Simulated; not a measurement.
# Field-gradient calculation of BeTe

BeTe (2 atoms in the cell), computed with DFT, PBE, plane waves, PAW, no spin polarisation.

Figures and captions count atoms from 1; the log counts them from 0 in places.

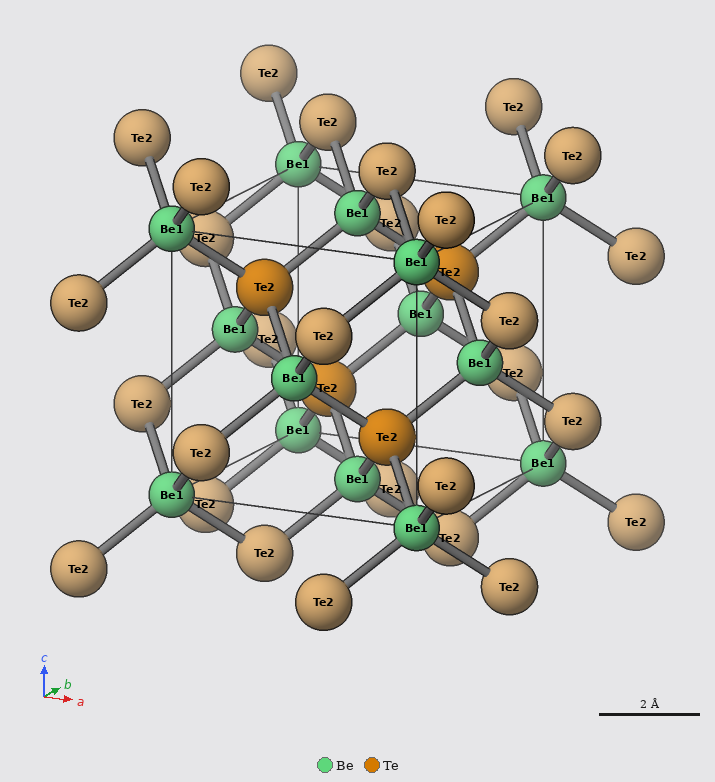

*The input geometry (ball-and-stick view of the cell 4 times as large as that of the calculation, set on its symmetry axes, seen at an oblique angle; neighbours outside the cell are drawn fainter; atoms are numbered from 1 in the order of the input).*

The input:
```yaml
crystal:
  lattice:
    - [0.0, 2.77, 2.77]
    - [2.77, 0.0, 2.77]
    - [2.77, 2.77, 0.0]
  atoms:
    - { symbol: Be, position: [0.0, 0.0, 0.0] }
    - { symbol: Te, position: [0.25, 0.25, 0.25] }
  symmetry: { detect: false }
kpoints:
  mp_grid: { grid: [9, 9, 9] }
scf:
  occupations: { method: fermi_dirac, width: 0.02 }
  algorithm: direct_min
hamiltonian:
  xc: pbe
  pseudopotentials: { kind: paw }
output:
  forces: true
  stress: true
  populations: true
  efg: { quadrupole_moments_barn: { Be: 0.05288 }, contact_densities: true }
```

Run as:
```bash
dft run input.yaml --threads 1 --pin off --max-ram 2560MiB --backend cpu --events-out ev --progress --plain --runs-dir out
```

What the program printed:
```
Te: output.efg is read without spin–orbit coupling, which moves field gradients at and beside such atoms by some per cent and up to a factor of two; PAW files take it under magnetization.noncollinear and magnetization.spin_orbit
Engine: dft, aarch64-unknown-linux-gnu
Pseudopotentials: kind: paw
Pseudopotential: Be, paw, valence charge 2, recommended cutoff 420 eV (normal), Be.paw
Pseudopotential: Te, paw, valence charge 16, recommended cutoff 420 eV (normal), Te.paw
Functional definition: PBE
  parameter kappa = 0.804
  parameter beta = 0.06672455060314922
  exchange = pbe_x(kappa = kappa, mu = beta*pi^2/3)
  correlation = pbe_c(beta = beta)
Crystal: 2 atoms, lattice volume = 42.508 Å³
Basis set: ecut = 420 eV, 869 PW (Γ), exchange–correlation on 54×54×54 points (8 copies of the dense FFT grid, shifted against one another)
Bands: 13, of which v1, the nominal top of the filled ones, is band 9 counted from 1 (8 counted from 0)
Symmetry: 1 space group operations
k-points: 365 of 729 (time reversal used)
Non-local potential: Be, projectors of the file, l = 0: 2, l = 1: 2, l = 2: 1
Non-local potential: Te, projectors of the file, l = 0: 2, l = 1: 2, l = 2: 2, l = 3: 2
PAW form: soft (Blöchl's): semilocal exchange-correlation on the pseudo side does not see the compensation charge
PAW one-centre angular grid: Be, 110 points (default); XC on 64 Gauss nodes
PAW one-centre angular grid: Te, 590 points (default); XC on 64 Gauss nodes
Initial density: superposition of atomic densities (neutral atoms: chi_scale 0, normalization atom), corrected by the library's trained network
Initial wavefunctions: pseudopotential atomic-orbital guess
Functional: x = pbe(κ = 0.804, μ = 0.2195149727645171), c = pbe(β = 0.06672455060314922)
SCF iter   1: F=—  HF=-7073.408090 eV  |F-HF|=—  |Δ(HF+E_count)|=         —  Δρ=3.77e-4  dr2=2.05e-5  ethr=1.77e-3  ⟨swp⟩=9.2  Hψ=23815  notcnv=0
preconditioner: auto → none  [insulator: Δε(μ)=1.902 eV  Ē_g=10.562 eV  σ=0.020 eV  W_gap=1.00  n_scr=14 (ndim 8)  ℏωp=16.1 eV  f_vac=0.007  D(μ)=0.00/eV (n_scr^D=0)  ε∞_Penn≈3.3]
iter 2 solved again at ethr=2.94e-9 eV; its pass at ethr=1.14e-7 eV (dr2=5.28e-7 eV) is discarded
SCF iter   2: F=—  HF=-7073.408430 eV  |F-HF|=—  |Δ(HF+E_count)|=   3.39e-4  Δρ=4.20e-5  dr2=5.28e-7  ethr=2.94e-9  ⟨swp⟩=2.3  Hψ=26763  notcnv=0  defer=1
SCF iter   3: F=-7073.408430 eV  HF=-7073.408430 eV  |F-HF|=2.41e-8  |Δ(HF+E_count)|=   6.20e-7  Δρ=6.29e-6  dr2=2.66e-8  ethr=2.93e-9  ⟨swp⟩=3.0  Hψ=9496  notcnv=0
SCF 1 converged in 3 iterations: F = -7073.408430 eV  dr2 = 2.66e-8
  Residual-converged pass: ⟨swp⟩=3.6  Hψ=11602  notcnv=0  max |occ|·‖R‖ = 6.7e-6 eV (tolerance 6.7e-6 eV)  dr2=3.32e-8  dr2_onsite=9.67e-9  max |Δocc| = 0.0e0
  greatest PAW one-centre occupation: 0.998 electrons in one spin orbital (limit 2), on the Te atom at site 1 (counted from 0), in its partial waves of l = 2
SCF converged after 3 iterations
Stability not checked: this state was not tested for a lower state beside it, because a direct minimisation reached the state, and no test of it is asked (direct_minimisation; see scf.lower_state_search)
Free energy (F): -7073.408430 eV
Harris-Foulkes:  -7073.408430 eV  (|F-HF|=2.41e-8)
Internal energy: -7073.408430 eV  (E = F + TS)
E sigma→0 (E₀):  -7073.408430 eV
Fermi energy:    9.036765 eV
--- Per-component energies (eV) ---
  E_band       = -258.283787
  E_kinetic    = 201.195202
  E_local      = -1327.233173  (includes V_loc(G=0)·N_el)
  E_nonlocal   = -304.903349
  E_hartree    = 840.240594
  E_xc         = -143.942732
  E_vxc        = -124.904356  (∫ρ·V_xc dr)
  E_paw        = -4722.848966  (= ΣΔE_a)
  E_vpaw       = -382.927846  (= ΣTr[D̂ρ^β])
  E_aug_tail   = -0.000212  (compensation charges beyond the density's cutoff)
  E_ewald      = -1615.915793
  E_smearing   = -0.000000  (= −TS)
  E_closure    = -0.000000  (closes the sum)
  Σ components = -7073.408430   (vs F -7073.408430, Δ=0.00e0)
--- Forces (eV/Å), atoms counted from 1 ---
  atom   1  Be     0.00000867     0.00000084     0.00000579
  atom   2  Te     0.00001718     0.00000420     0.00000843
  max |Σ_I F_I| component: 2.59e-5 eV/Å
--- Stress (GPa, compression-positive) ---
        4.272690      -0.000033      -0.000007
       -0.000033       4.272691      -0.000048
       -0.000007      -0.000048       4.272690
  P = ⅓ Tr σ = 4.2727 GPa (42.727 kbar)
--- PAW observables at the nuclei: V_zz in 10²¹ V/m², potentials from the cell's mean, atoms counted from 1 ---
  atom   1  Be V_zz =    -0.000005   η = 0.5266   by run symmetry: not_imposed   C_q = -0.0000 MHz
            electrostatic potential = -243.371074 V   contact ρ = 238.600115 e/Å³
  atom   2  Te V_zz =    +0.000152   η = 0.4234   by run symmetry: not_imposed
            electrostatic potential = -8647.190441 V   contact ρ = 1468694.725893 e/Å³
--- Band table (eV; the first three rows and the last of 365) ---
  k-point 0: bands = ["-28.2471", "-28.2471", "-28.2471", "-28.2316", "-28.2316", "-4.5415", "8.0930", "8.0930", "8.0930", "11.6789", "11.6789", "11.6789", "12.2872"]
  k-point 1: bands = ["-28.2468", "-28.2466", "-28.2466", "-28.2315", "-28.2315", "-4.4160", "6.9457", "7.8838", "7.8838", "11.7379", "11.9810", "11.9810", "13.2915"]
  k-point 2: bands = ["-28.2461", "-28.2455", "-28.2455", "-28.2313", "-28.2313", "-4.0608", "5.0585", "7.4670", "7.4670", "11.5786", "12.5113", "12.5113", "15.0295"]
  k-point 364: bands = ["-28.2445", "-28.2436", "-28.2432", "-28.2306", "-28.2304", "-3.0038", "2.3766", "6.1257", "6.7017", "11.7511", "12.7413", "13.1305", "16.3095"]
--- Löwdin populations: 2 sites ---
  site symbol       q [e]
     0     Be      0.6907
     1     Te     16.9060
  spilling = 0.022403 (of n_electrons = 18.000000)
```

File populations.tsv:
```
# site	symbol	l	j	q
# orbitals = lowdin
# n_electrons = 18.000000
# spilling = 0.022403
0	Be	0_2S	-	0.690698
1	Te	0_5S	-	1.830864
1	Te	1_5P	-	5.077018
1	Te	2_4D	-	9.998163
```

Key numbers:

| quantity | value |
| --- | --- |
| outcome | converged |
| space group (tolerance 0.01 Å) | F-43m (216) |
| electrons treated | 18 |
| free energy | −7073.4084 eV |
| Fermi energy | 9.037 eV |
| gap on the k-point mesh | 1.90 eV |
| pressure | 4.27 GPa |
| field gradient V_zz (10²¹ V/m²) | Be 0.0000, Te 0.0002 |
| largest force (length of the vector) | under 0.001 eV/Å |
| hardware | 1 thread of Arm Neoverse V1, 24 GiB of memory available, shared host |
| wall time | 32 s |
| peak memory | 0.6 GiB |

Notes:

Settings chosen away from the usual ones: crystal.symmetry = {"detect": false}, scf.algorithm = "direct_min". Warnings of the run: the field gradients leave out spin–orbit coupling.
